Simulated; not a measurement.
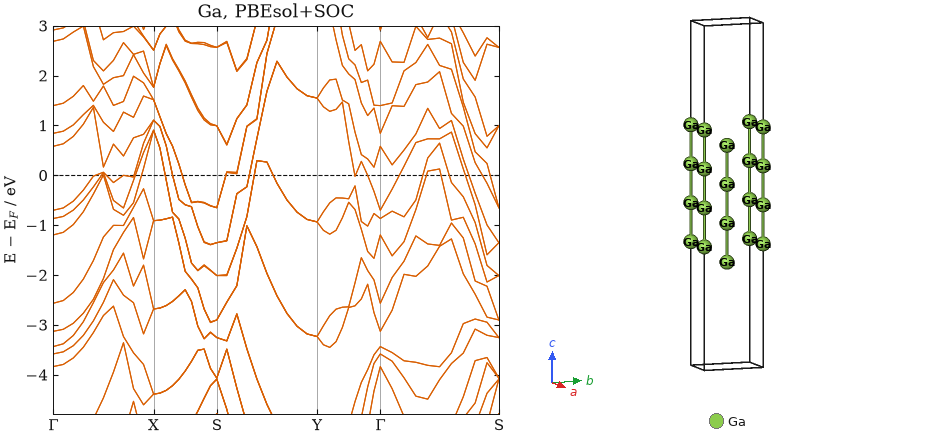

Band structure, beside the structure. Energies are counted from the Fermi level.

The input:

```yaml
crystal:
  lattice:
    - [2.808, 0.0, 0.0]
    - [0.0, 4.458, 0.0]
    - [0.0, 0.0, 24.828]
  atoms:
    - { symbol: Ga, position: [0.5, 0.5, 0.3020782987] }
    - { symbol: Ga, position: [0.0, 0.0, 0.3586273562] }
    - { symbol: Ga, position: [0.5, 0.5, 0.4151764137] }
    - { symbol: Ga, position: [0.0, 0.0, 0.4717254712] }
    - { symbol: Ga, position: [0.5, 0.5, 0.5282745288] }
    - { symbol: Ga, position: [0.0, 0.0, 0.5848235863] }
    - { symbol: Ga, position: [0.5, 0.5, 0.6413726438] }
    - { symbol: Ga, position: [0.0, 0.0, 0.6979217013] }
hamiltonian:
  xc: pbesol
  pseudopotentials: { kind: paw_fr }
magnetization:
  noncollinear: true
  spin_orbit: true
kpoints:
  mp_grid: { grid: [9, 6, 1] }
  band_path:
    path:
      - [0.0, 0.0, 0.0]
      - [0.5, 0.0, 0.0]
      - [0.5, 0.5, 0.0]
      - [0.0, 0.5, 0.0]
      - [0.0, 0.0, 0.0]
      - [0.5, 0.5, 0.0]
    npoints: 10
scf:
  occupations: { method: fermi_dirac, width: 0.05 }
  n_extra_bands: 20
output:
  forces: true
  eigenvalues: true
  fatbands: false
efield:
  axis: 3
  dipole_correction: true
  ramp_width: 0.04
```

System: a (100) slab of Ga, 8 atoms in the cell, the (1 0 0) slab of Ga, cut from the database cell, not relaxed.

PBEsol, built-in PAW, spin-orbit coupling, no magnetisation, 9×6×1 k mesh, 420 eV cutoff, Fermi-Dirac smearing of 0.05 eV.

Question: Is there a gap at the Fermi level?

Answer: A metal: bands cross the Fermi level along this path.

Question: Which levels at X lie nearest to the Fermi level?

Answer: At X the nearest levels lie 0.91 eV below and 0.90 eV above the Fermi level.

The PAW data sets were made with another functional. The k mesh is thin for a metal, so its Fermi level is uncertain. Bands are joined in order of energy, so crossings between the computed points show as kinks or gaps. In reduced coordinates of the cell that was run, X is (0.5, 0, 0), S is (0.5, 0.5, 0) and Y is (0, 0.5, 0).

Cost: the PBEsol band structure with spin-orbit coupling behind this (8 atoms in its input) took 5.5 min on 4 threads of Arm Neoverse V1, with a peak memory of 3.4 GiB. The command was `dft run input.yaml --threads 4 --pin off --max-ram 11264MiB --backend cpu --events-out ev --progress --plain --runs-dir out`. The host was shared, and the program was a development build.
